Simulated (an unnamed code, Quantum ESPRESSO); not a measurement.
# BP (P6_3mc): Raman and infrared activity, part 3 of 3

Which lines does BP (P6_3mc) show in Raman and infrared spectra?

Quantum ESPRESSO 8.0 development, patched; DFT LDA, scalar-relativistic, plane waves, PseudoDojo norm-conserving pseudopotentials.

So far, highest mode moved by the LO-TO term (cm⁻¹): step 9 (the LO-TO splitting (1 0 0)) 826. The relaxed cell has a = 3.156, c = 5.237 Å (conventional setting).

### 10. The LO-TO splitting (0 0 1)

dynmat.in

```
&INPUT
  fildyn = 'g.dyn'
  asr    = 'crystal'
  fileig = 'dynmat.eig'
  q(1)   = 0.0
  q(2)   = 0.0
  q(3)   = 1.0
/
```

The run is started by

```sh
dynmat.x -in dynmat.in > dynmat.out
```

Log:

```text
[banner, memory and clock lines left out]
Program DYNMAT v.8.0dev

     Reading Dynamical Matrix from file g.dyn
     ...Force constants read
     ...epsilon and Z* read
     ...Raman cross sections read
     Acoustic Sum Rule: || Z*(ASR) - Z*(orig)|| =    5.587162E-03
     Acoustic Sum Rule: ||dyn(ASR) - dyn(orig)||=    7.257754E-07

     Polarizability (A^3 units)
     multiply by 0.269932 for Clausius-Mossotti correction (not under assume_isolated = 'mt')
        28.615376    0.000000    0.000000
         0.000000   28.615376    0.000000
         0.000000   -0.000000   30.259592

     IR activities are in (D/A)^2/amu units
     Raman activities are in A^4/amu units
     multiply Raman by 0.005309 for Clausius-Mossotti correction (not under assume_isolated = 'mt')

# mode   [cm-1]    [THz]      IR          Raman   depol.fact
    1      0.00    0.0000    0.0000         0.0002    0.3984
    2      0.00    0.0000    0.0000         0.0003    0.2225
    3      0.00    0.0000    0.0000         0.0001    0.5387
    4    214.24    6.4229    0.0000         1.6534    0.7500
    5    214.24    6.4229    0.0000         1.6534    0.7500
    6    519.79   15.5828    0.0000         0.0000    0.6049
    7    775.59   23.2515    0.0000         0.0000    0.7059
    8    780.13   23.3878    0.0000       104.5371    0.7500
    9    780.13   23.3878    0.0000       104.5371    0.7500
   10    815.54   24.4494    2.5971       505.5234    0.5783
   11    818.10   24.5259    2.5526        71.8379    0.7500
   12    818.10   24.5259    2.5526        71.8379    0.7500

[end of the log left out, with the tail of the file of modes that dynmat.x writes under the same name]
```

Numbers from this step:

| Item | Value |
| --- | --- |
| highest mode moved by the LO-TO term | 815.5 cm⁻¹ |

Zone-centre frequencies as printed; negative means imaginary. Modes:

```
mode  frequency (cm⁻¹)
   1                 0
   2                 0
   3                 0
   4             214.2
   5             214.2
   6             519.8
   7             775.6
   8             780.1
   9             780.1
  10             815.5
  11             818.1
  12             818.1
```

The field moves one mode, from 808 to 816 cm⁻¹; the others stay.

### 11. The LO-TO splitting (1 1 1)

dynmat.in

```
&INPUT
  fildyn = 'g.dyn'
  asr    = 'crystal'
  fileig = 'dynmat.eig'
  q(1)   = 1.0
  q(2)   = 1.0
  q(3)   = 1.0
/
```

The run is started by

```sh
dynmat.x -in dynmat.in > dynmat.out
```

Log:

```text
[banners, grids, parts of the stress and lines that vanish by symmetry left out]
[banner, memory and clock lines left out]
Program DYNMAT v.8.0dev

     Reading Dynamical Matrix from file g.dyn
     ...Force constants read
     ...epsilon and Z* read
     ...Raman cross sections read
     Acoustic Sum Rule: || Z*(ASR) - Z*(orig)|| =    5.587162E-03
     Acoustic Sum Rule: ||dyn(ASR) - dyn(orig)||=    7.257754E-07

     Polarizability (A^3 units)
     multiply by 0.269932 for Clausius-Mossotti correction (not under assume_isolated = 'mt')
        28.615376    0.000000    0.000000
         0.000000   28.615376    0.000000
         0.000000   -0.000000   30.259592

     IR activities are in (D/A)^2/amu units
     Raman activities are in A^4/amu units
     multiply Raman by 0.005309 for Clausius-Mossotti correction (not under assume_isolated = 'mt')

# mode   [cm-1]    [THz]      IR          Raman   depol.fact
    1     -0.00   -0.0000    0.0000         0.0004    0.1969
    2      0.00    0.0000    0.0000         0.0001    0.5575
[...]
11    818.10   24.5259    2.5526        71.8379    0.7500
   12    824.50   24.7179    2.5556       101.4628    0.6875

[end of the log left out, with the tail of the file of modes that dynmat.x writes under the same name]
```

Numbers from this step:

* highest mode moved by the LO-TO term: 824.5 cm⁻¹

Zone-centre frequencies as printed; negative means imaginary. Modes:

```
mode  frequency (cm⁻¹)
   1                 0
   2                 0
   3                 0
   4             214.2
   5             214.2
   6             519.8
   7             775.6
   8             780.1
   9             780.1
  10             809.2
  11             818.1
  12             824.5
```

The field moves 2 modes; the highest of them now lies at 824 cm⁻¹, where the highest that moved away lay at 818.

### 12. A second program

A second program on the same cell, potentials, cutoff and meshes tests the implementation of the phonon response, not its convergence. Its field response is summed in its own way. Its k mesh is centred on Γ.

This step: DFT LDA, scalar-relativistic, plane waves, PseudoDojo norm-conserving pseudopotentials (unnamed code).

input.yaml

```yaml
crystal:
  lattice:
    - [3.1557737494, 0.0, 0.0]
    - [-1.577886875, 2.7329802355, 0.0]
    - [0.0, 0.0, 5.23692628]
  atoms:
    - { symbol: B, position: [0.6666666667, 0.3333333333, 0.5004674633] }
    - { symbol: B, position: [0.3333333333, 0.6666666667, 0.0004674633] }
    - { symbol: P, position: [0.6666666667, 0.3333333333, 0.8745325367] }
    - { symbol: P, position: [0.3333333333, 0.6666666667, 0.3745325367] }
kpoints:
  mp_grid: { grid: [12, 12, 6] }
hamiltonian:
  xc: lda
  pseudopotentials: { kind: nc, accuracy: standard }
scf:
  occupations: { method: fixed }
output:
  eigenvalues: true
basis:
  ecutwfc: 1034.033
phonons:
  method: dfpt
  dielectric: true
  rigid_motions: translations
  raman: true
```

The run is started by

```sh
dft run input.yaml --threads 8 --pin off --max-ram 16384MiB --backend cpu --events-out ev --progress --plain --runs-dir out
```

Log:

```text
Engine: dft, x86_64-unknown-linux-gnu
Pseudopotentials: kind: nc
Pseudopotential: B, nc, valence charge 3, recommended cutoff 1034.032677 eV (normal), B.nc.paw (PseudoDojo's, or run here from an input of PseudoDojo's; its table is named by hamiltonian.pseudopotentials.accuracy)
Pseudopotential: P, nc, valence charge 5, recommended cutoff 653.07327 eV (normal), P.nc.paw (PseudoDojo's, or run here from an input of PseudoDojo's; its table is named by hamiltonian.pseudopotentials.accuracy)
Functional definition: SPW92
  exchange = slater_x
  correlation = pw_c
Crystal: 4 atoms, lattice volume = 45.167 Å³
Basis set: ecut = 1034.033 eV, 3381 PW (Γ), exchange–correlation on 72×72×120 points (8 copies of the dense FFT grid, shifted against one another)
Bands: 12, of which v1, the nominal top of the filled ones, is band 8 counted from 1 (7 counted from 0)
Symmetry: 12 space group operations
k-points: 242 of 864 (irreducible under 2 space group operations, time reversal used)
Non-local potential: B, projectors of the file, l = 0: 2, l = 1: 2
Non-local potential: P, projectors of the file, l = 0: 2, l = 1: 2, l = 2: 2
Initial density: superposition of atomic densities (chi_scale 0.1, normalization cell, long waves kept (reshape's long-wave potential 0.00 eV rms))
Initial wavefunctions: pseudopotential atomic-orbital guess
Functional: x = slater, c = lda
SCF iter   1: F=—  HF=-543.032029 eV  |F-HF|=—  |Δ(HF+E_count)|=         —  Δρ=1.00e-1  dr2=5.10e0  ethr=3.10e-3  ⟨swp⟩=5.1  Hψ=17639  notcnv=0  defer=442
preconditioner: auto → none  [insulator: Δε(μ)=2.041 eV  Ē_g=11.108 eV  n_scr=2 (ndim 8)  ℏωp=22.1 eV  f_vac=0.000  ε∞_Penn≈5.0]
SCF iter   2: F=—  HF=-541.351273 eV  |F-HF|=—  |Δ(HF+E_count)|=    1.68e0  Δρ=3.05e-2  dr2=3.16e-1  ethr=3.10e-3  ⟨swp⟩=3.1  Hψ=8554  notcnv=0  defer=217
SCF iter   3: F=—  HF=-541.260450 eV  |F-HF|=—  |Δ(HF+E_count)|=   9.08e-2  Δρ=1.20e-2  dr2=3.90e-2  ethr=1.97e-3  ⟨swp⟩=3.0  Hψ=5332  notcnv=0  defer=476
SCF iter   4: F=—  HF=-541.250443 eV  |F-HF|=—  |Δ(HF+E_count)|=   1.00e-2  Δρ=1.50e-3  dr2=4.52e-4  ethr=2.44e-4  ⟨swp⟩=3.0  Hψ=5315  notcnv=0  defer=481
SCF iter   5: F=—  HF=-541.250383 eV  |F-HF|=—  |Δ(HF+E_count)|=   6.01e-5  Δρ=9.25e-5  dr2=2.12e-6  ethr=2.83e-6  ⟨swp⟩=1.8  Hψ=3407  notcnv=0  defer=481
SCF iter   6: F=—  HF=-541.250372 eV  |F-HF|=—  |Δ(HF+E_count)|=   1.11e-5  Δρ=1.31e-5  dr2=5.28e-8  ethr=1.33e-8  ⟨swp⟩=2.2  Hψ=4750  notcnv=0  defer=464
SCF iter   7: F=—  HF=-541.250372 eV  |F-HF|=—  |Δ(HF+E_count)|=   1.46e-8  Δρ=1.25e-6  dr2=7.65e-10  ethr=3.30e-10  ⟨swp⟩=2.4  Hψ=4806  notcnv=0  defer=464
SCF iter   8: F=-541.250372 eV  HF=-541.250372 eV  |F-HF|=5.37e-11  |Δ(HF+E_count)|=  2.29e-10  Δρ=3.73e-7  dr2=8.68e-11  ethr=1.00e-12  ⟨swp⟩=11.5  Hψ=24295  notcnv=0
SCF 1 converged in 8 iterations: F = -541.250372 eV  dr2 = 8.68e-11
DFPT response loops at Γ: preconditioner auto → Resta (q_TF=auto, 2.295 Å⁻¹)  ε∞=8.7 (no band partly filled); β = 1.00, the filter's whole step (`scf.mixing.beta` (0.50) is not read by the response loops at its default; to damp them type it under 1.00, their step now; it binds the ground state too); Broyden in place of MSR1
── the response to a field inside a basis, on 12×12×6 k-points: an SCF that follows is theirs, and a resumed run solves both again ──
Bands: 9, of which v1, the nominal top of the filled ones, is band 8 counted from 1 (7 counted from 0)
k-points: 126
Initial density: handed on by an earlier stage of this run
Initial wavefunctions: pseudopotential atomic-orbital guess (no wavefunctions were taken with the density)
Eigensolver: Dense (126 Hₖ)
SCF iter   1: F=—  HF=-541.247042 eV  |F-HF|=—  |Δ(HF+E_count)|=         —  Δρ=7.28e-5  dr2=6.31e-7  ethr=1.00e-1
preconditioner: auto → none  [insulator: Δε(μ)=0.989 eV  Ē_g=9.301 eV  n_scr=2 (ndim 8)  ℏωp=22.1 eV  f_vac=0.000  ε∞_Penn≈6.6]
SCF iter   2: F=—  HF=-541.247042 eV  |F-HF|=—  |Δ(HF+E_count)|=   1.85e-7  Δρ=3.54e-5  dr2=1.22e-7  ethr=3.94e-9
SCF iter   3: F=—  HF=-541.247042 eV  |F-HF|=—  |Δ(HF+E_count)|=   8.34e-8  Δρ=5.12e-6  dr2=7.82e-9  ethr=7.60e-10
SCF iter   4: F=—  HF=-541.247042 eV  |F-HF|=—  |Δ(HF+E_count)|=  8.94e-10  Δρ=9.92e-7  dr2=1.32e-10  ethr=4.89e-11
SCF iter   5: F=-541.247042 eV  HF=-541.247042 eV  |F-HF|=6.82e-13  |Δ(HF+E_count)|=  5.73e-11  Δρ=1.15e-7  dr2=1.45e-12  ethr=1.00e-12
SCF 1 converged in 5 iterations: F = -541.247042 eV  dr2 = 1.45e-12
DFPT response loops at Γ: preconditioner auto → Resta (q_TF=auto, 2.295 Å⁻¹)  ε∞=7.8 (no band partly filled); β = 1.00, the filter's whole step (`scf.mixing.beta` (0.50) is not read by the response loops at its default; to damp them type it under 1.00, their step now; it binds the ground state too); Broyden in place of MSR1
DFPT response loops at Γ: mixed as the last ones told, above
WARN: field response: ε∞ stands inside a basis, on 12×12×6 points; the force constants stand on the 12×12×6 k-mesh, whose period is 12.24 times the interband length at k = (0.0000, 0.0000, 0.0000), direct gap 2.744 eV, under 14: take them and everything formed from them as unconverged, and compare with a denser kpoints.mp_grid
SCF converged after 8 iterations
Free energy (F): -541.250372 eV
Harris-Foulkes:  -541.250372 eV  (|F-HF|=5.37e-11)
Internal energy: -541.250372 eV  (E = F + TS)
E sigma→0 (E₀):  -541.250372 eV
Fermi energy:    9.805383 eV
--- Per-component energies (eV) ---
  E_band       = 46.281714
  E_kinetic    = 257.539710
  E_local      = -132.492261  (includes V_loc(G=0)·N_el)
  E_nonlocal   = 58.440129
  E_hartree    = 34.024417
  E_xc         = -181.970273
  E_vxc        = -205.254607  (∫ρ·V_xc dr)
  E_ewald      = -576.792093
  E_smearing   = -0.000000  (= −TS)
  E_closure    = 0.000000  (closes the sum)
  Σ components = -541.250372   (vs F -541.250372, Δ=0.00e0)
--- Band table (eV; the first three rows and the last of 242) ---
  k-point 0: bands = [... 4 lower, 7.6413, 9.3414, 9.8054, 9.8054, 12.5490, 12.5490, 13.0198, 13.1771]
  k-point 1: bands = [... 4 lower, 7.7412, 8.3834, 9.5674, 9.5674, 12.7706, 12.7706, 13.2354, 13.4017]
  k-point 2: bands = [... 4 lower, 8.0326, 8.0326, 9.0437, 9.0437, 13.2970, 13.2970, 13.3953, 13.6857]
  k-point 241: bands = [... 4 lower, 4.0739, 4.0739, 6.5525, 6.5525, 13.0885, 13.0885, 15.2425, 15.2425]
--- Phonons (Γ-DFPT): 4 representative perturbations + reference, on 242 of 864 k-points (Σ response iterations 13) ---
  k mesh reduced under 2 symmetry operations, with k and −k counted as one. Each operation leaves every solved perturbation unchanged. A smaller set is not considered because the run solves the response to a homogeneous field
  ASR residual: 1.504e-4 → 0.000e0 eV/Å²; symmetrization residual: 5.396e-7 eV/Å²
  ASR residual per site (eV/Å²): 1.50e-4 1.50e-4 1.06e-4 1.06e-4
  Γ frequencies (cm⁻¹): 0.00 0.00 0.00 214.24 214.24 519.78 775.58 780.13 780.13 807.52 818.10 818.10
  ε∞ (high-frequency dielectric tensor):
        8.933097    -0.000000     0.000000
       -0.000000     8.933097     0.000000
        0.000000     0.000000     9.550317
  ε⁰ (static dielectric tensor: ions relaxed, cell fixed):
        9.113307    -0.000000     0.000000
       -0.000000     9.113307    -0.000000
        0.000000    -0.000000     9.737392
  ε⁰ − ε∞ (ionic part):
        0.180211    -0.000000     0.000000
       -0.000000     0.180211    -0.000000
        0.000000    -0.000000     0.187075
  softest optical mode at Γ: 214.24 cm⁻¹; the repairs (sum rule, projections) moved no ω² at Γ by more than (1.99 cm⁻¹)²
  Born effective charges Z* (e; rows j = field, columns β = displacement):
    site 0:
        -0.66602    0.00000   -0.00000
         0.00000   -0.66602    0.00000
        -0.00000    0.00000   -0.66981
    site 1:
        -0.66602    0.00000   -0.00000
         0.00000   -0.66602   -0.00000
        -0.00000    0.00000   -0.66981
    site 2:
         0.66602   -0.00000    0.00000
        -0.00000    0.66602    0.00000
         0.00000   -0.00000    0.66981
    site 3:
         0.66602   -0.00000    0.00000
        -0.00000    0.66602   -0.00000
         0.00000   -0.00000    0.66981
  Z* charge neutrality: 6.915e-2 e pre-enforcement
  solved inside a basis spanned on kpoints, on 12×12×6 k-points transformed towards the longest dipole: ε∞ is read to err by 1.3e-1, Z* by 3.2e-2 e (field_mesh: kpoints solves on kpoints); Z* is corrected for what the basis lacks
  Raman tensors (in the event stream and the table raman_tensors.tsv): an entry may err by 1.4e0 Å², one of the second-order susceptibility by 1.7e0 pm/V (basis, points and sum rule); their sum over the sites missed zero by 1.902e-4 Å² ahead of its enforcement
  optical modes at Γ without the LO–TO term, one row a degenerate level:
      ω (cm⁻¹)  modes    IR ((D/Å)²/amu)  static Raman (Å⁴/amu)  depolarisation
        214.24      2             0.0000                 3.4142           0.750
        519.78      1             0.0000                 0.0000               —
        775.58      1             0.0000                 0.0000               —
        780.13      2             0.0000               211.3121           0.750
        807.52      1             2.5834               573.6616           0.573
        818.10      2             5.1083               144.9986           0.750
  optical modes at Γ + LO–TO along q̂ = [1.0000, 0.0000, 0.0000]:
      ω (cm⁻¹)  modes    IR ((D/Å)²/amu)  static Raman (Å⁴/amu)  depolarisation
        214.24      2             0.0000                 3.4142           0.750
        519.78      1             0.0000                 0.0000               —
        775.58      1             0.0000                 0.0000               —
        780.13      2             0.0000               211.3121           0.750
        807.52      1             2.5834               573.6616           0.573
        818.10      1             2.5542                72.4993           0.750
        826.31      1             2.5542                81.8641           0.750
  optical modes at Γ + LO–TO along q̂ = [0.0000, 1.0000, 0.0000]:
      ω (cm⁻¹)  modes    IR ((D/Å)²/amu)  static Raman (Å⁴/amu)  depolarisation
        214.24      2             0.0000                 3.4142           0.750
        519.78      1             0.0000                 0.0000               —
        775.58      1             0.0000                 0.0000               —
        780.13      2             0.0000               211.3121           0.750
        807.52      1             2.5834               573.6616           0.573
        818.10      1             2.5542                72.4993           0.750
        826.31      1             2.5542                81.8641           0.750
  optical modes at Γ + LO–TO along q̂ = [0.0000, 0.0000, 1.0000]:
      ω (cm⁻¹)  modes    IR ((D/Å)²/amu)  static Raman (Å⁴/amu)  depolarisation
        214.24      2             0.0000                 3.4142           0.750
        519.78      1             0.0000                 0.0000               —
        775.58      1             0.0000                 0.0000               —
        780.13      2             0.0000               211.3121           0.750
        815.39      1             2.5834               604.9896           0.584
        818.10      2             5.1083               144.9986           0.750
```

Run time: 1.9 min. Hardware: 8 threads; peak memory 2.2 GiB; 12 min of CPU time.

Numbers from this step:

| Property | Result |
| --- | --- |
| sum-rule residual before enforcement | 1.50e-4 eV/Å² |
| miss of the charge sum rule | 0.06915 e |
| estimated error of the dielectric tensor | 0.1340 |
| estimated error of the Born charges | 0.03157 e |
| mean high-frequency dielectric constant | 9.139 |
| largest Born charge in size (third of the trace) | 0.6673 e |
| mean static dielectric constant | 9.321 |
| highest mode moved by the LO-TO term | 826.3 cm⁻¹ |

Transverse modes. Infrared lines, with heights relative to the strongest:

```csv
position (cm⁻¹),label,"IR intensity ((D/Å)²/amu), degenerate modes summed, relative"
214,E2,0.0
520,B1,0.0
776,B1,0.0
780,E2,0.0
808,A1,51
818,E1,100
```

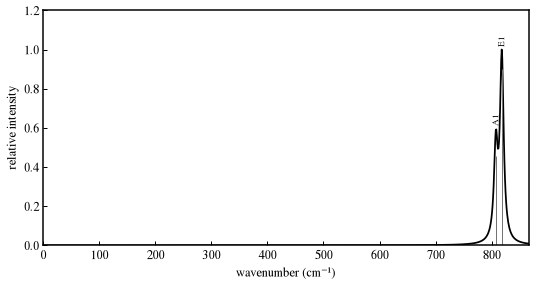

The infrared spectrum, broadened with Lorentzians of width 8 cm⁻¹; bars mark the lines.

Activity x (w_L - w)^4 (n + 1)/w, 532 nm, 300 K. Lines of the Raman spectrum (strongest = 100):

| position (cm⁻¹) | label | Stokes intensity, strongest 100 |
| --- | --- | --- |
| 214 | E2 | 3.9 |
| 520 | B1 | 0.0 |
| 776 | B1 | 0.0 |
| 780 | E2 | 38 |
| 808 | A1 | 100 |
| 818 | E1 | 25 |

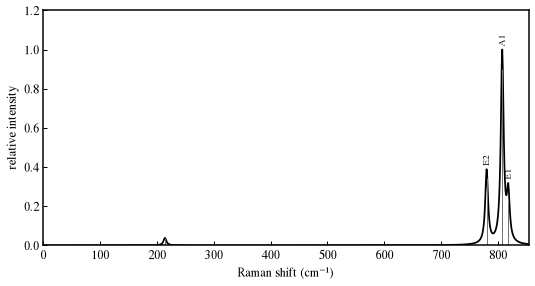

The Raman spectrum, broadened with Lorentzians of width 6 cm⁻¹; bars mark the lines.

The log warns that the force constants on this k mesh are to be taken as unconverged.

### 13. The two compared: QE PseudoDojo and the unnamed code, PseudoDojo

Worked out from the results:

```yaml
root_mean_square_difference: 0 cm⁻¹
largest_difference: 0.01 cm⁻¹
```

Frequencies side by side, by row:

| q (reciprocal lattice) | mode | QE PseudoDojo (cm⁻¹) | unnamed code, PseudoDojo (cm⁻¹) |
| --- | --- | --- | --- |
| 0 0 0 | 1 | 0 | 0 |
| 0 0 0 | 2 | 0 | 0 |
| 0 0 0 | 3 | 0 | 0 |
| 0 0 0 | 4 | 214.2 | 214.2 |
| 0 0 0 | 5 | 214.2 | 214.2 |
| 0 0 0 | 6 | 519.8 | 519.8 |
| 0 0 0 | 7 | 775.6 | 775.6 |
| 0 0 0 | 8 | 780.1 | 780.1 |
| 0 0 0 | 9 | 780.1 | 780.1 |
| 0 0 0 | 10 | 807.5 | 807.5 |
| 0 0 0 | 11 | 818.1 | 818.1 |
| 0 0 0 | 12 | 818.1 | 818.1 |

The two runs side by side. Further quantities:

```
                                                                               quantity  QE PseudoDojo  unnamed, PseudoDojo
                                                                                mean ε∞          9.114               9.139
largest Born charge in size (e; the first before, the second after the charge sum rule)          0.669               0.667
                                                       summed IR intensity ((D/Å)²/amu)          7.702               7.692
                                                         summed Raman activity (Å⁴/amu)          861.6               933.4
```

At the zone centre the largest difference (acoustic modes at Γ apart) is 0.001 % of the highest mode; the summed Raman activity differs by 7.7 %.

### 14. Summary of results

```yaml
space_group_after_relaxation: P6_3mc
volume_per_atom: 11.3 Å³
gap_on_the_k_mesh: 0.794 eV
highest_optical_zone_centre_mode_no_lo_to_term: 818.1 cm⁻¹
lowest_optical_zone_centre_mode: 214.2 cm⁻¹
highest_mode_moved_by_the_lo_to_term_probably_not_converged_in_the_k_mesh: 826.3 cm⁻¹
mean_high_frequency_dielectric_constant_probably_not_converged_in_the_k_mesh: 9.11
largest_born_charge_in_size_third_of_the_trace_probably_not_converged_in_the_k_mesh: 0.669 e
mean_static_dielectric_constant_probably_not_converged_in_the_k_mesh: 9.30
imaginary_optical_modes_at_the_zone_centre_no_q_mesh_in_this_session: none
largest_difference_from_dft_pseudodojo: 0.01 cm⁻¹
```

The largest Raman activity of BP (P6_3mc) lies at 808 cm⁻¹ and the strongest infrared line at 818 cm⁻¹ (transverse modes). At the LDA level the optical modes of BP (P6_3mc) at the zone centre (no LO-TO term) run from 214 to 818 cm⁻¹. Along the directions run, the highest mode that the macroscopic field moves lies at 826 cm⁻¹. Lattice motion raises the mean dielectric constant from 9.114 to 9.297. The Raman intensities rest on static tensors of the transverse modes; green light lies near or above this gap, where resonance changes them. ε∞, the Born charges and what follows from them are probably not converged in the k mesh. Of the 9 optical modes, 4 are Raman active alone, 2 are silent and 3 are both infrared and Raman active. QE PseudoDojo and the unnamed code, PseudoDojo agree to 0.01 cm⁻¹ (0.001 % of the highest mode compared) on all solved modes but the acoustic ones at Γ, without the LO-TO term. These are harmonic frequencies at zero temperature: anharmonic shifts and linewidths and thermal expansion are left out. The unnamed code's log warns that force constants on this k mesh are to be taken as unconverged, an error that the frequencies of both programs share. The build is a development version in which the Raman tensors of release 7.5 are mended; dynmat.x leaves out the electro-optic term of LO lines. The structure comes from a database and need not be the phase that is stable at ambient conditions.

[Host names and launcher messages were left out of these logs when they were recorded.]

[Logs are printed without paths, hosts, clocks, repeated set-up lines and the standing remarks that a program may print on its own settings, such as how far it seeks lower states.]

[Hosts, paths, dates, database ids (printed as entryN), source tags and the programs' standing remarks are cut or masked in the printed files.]
